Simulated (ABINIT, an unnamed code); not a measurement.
System: SiC (Moissanite 3C), space group F-43m.

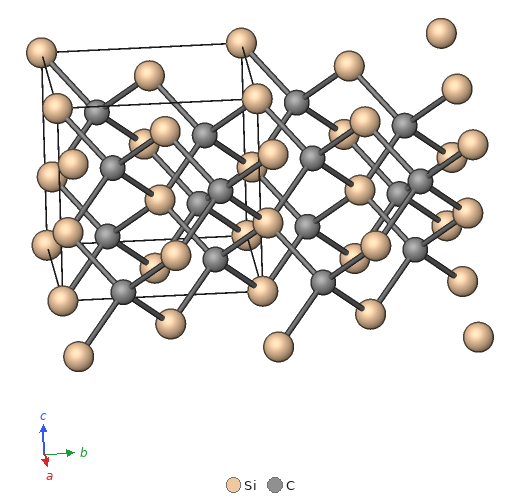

The structure (silicon light orange, carbon grey). Bonds to atoms that aren't drawn are left out. 2×2×1 conventional cells are drawn. Some periodic images of atoms are drawn too.

```
Si C
1.0
     0.00000    2.17875    2.17875
     2.17875    0.00000    2.17875
     2.17875    2.17875    0.00000
Si C
1 1
Direct
  0.00000 0.00000 0.00000
  0.25000 0.25000 0.25000
```

Computed with ABINIT 10.8.3: DFT PBEsol, scalar-relativistic, plane waves, PseudoDojo norm-conserving pseudopotentials. Settings: cutoff 37 Ha, 10×10×10 k-mesh, nonlocal form spherical harmonics, fixed occupations, 2×2×2 q-mesh, dipdip 1.

Anaddb, dipole-dipole term.

Q: Predict the phonon branches.

With 2 atoms in the cell there are 6 branches, three of them acoustic and zero at Γ. The masses differ by a factor of 2.3 (Si against C): the 3 top branches, three for each C, split off, and on this path no mode lies between 627 and 757 cm⁻¹. On this path the spectrum ends at 957 cm⁻¹ (at Γ). No branch goes imaginary on this path.

Anaddb, dipole-dipole term. Phonon branches along the path, in cm⁻¹:

```tsv
point	branch 1	branch 2	branch 3	branch 4	branch 5	branch 6
Γ	0	0	0	789	789	957
X	358	358	627	759	759	815
U	333	457	567	759	763	803
jump to K	333	457	567	759	763	803
Γ	0	0	0	789	789	957
L	255	255	607	764	764	826
W	384	459	544	757	769	795
X	358	358	627	759	759	815
```

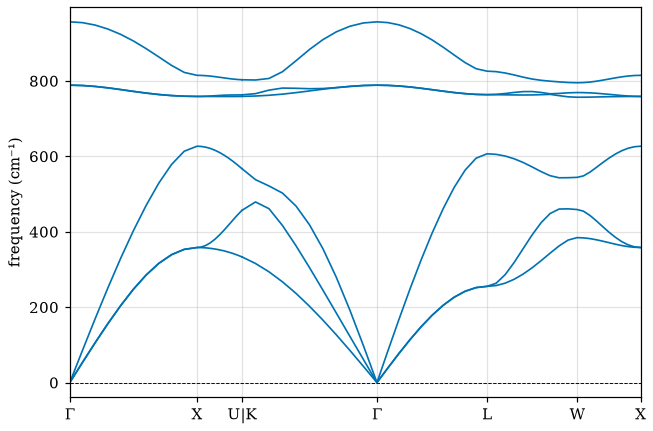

Phonon branches along the path.

Measured cost of this study's runs, whether or not they are used above (ABINIT, PBEsol, SiC, 2 atoms, k-mesh 10×10×10, cutoff 37 Ha), on shared hosts:

| run | q-mesh | hardware | wall time |
| --- | --- | --- | --- |
| single point | – | 8 MPI ranks of Arm Neoverse N1 | 4.3 s |
| phonons by linear response | 2×2×2 | 8 MPI ranks of Arm Neoverse N1 | 3.6 min |
| phonon dispersion | 2×2×2 | 1 thread of Arm Neoverse N1 | 0.75 s |

Each time is that of one step. Some steps read the files of earlier runs, which need not all be listed here.

[Host names and launcher messages were left out of these logs when they were recorded.]

[Logs are printed without paths, hosts, clocks, repeated set-up lines and the standing remarks that a program may print on its own settings, such as how far it seeks lower states.]

[Hosts, paths, dates, database ids (printed as entryN), source tags and the programs' standing remarks are cut or masked in the printed files.]
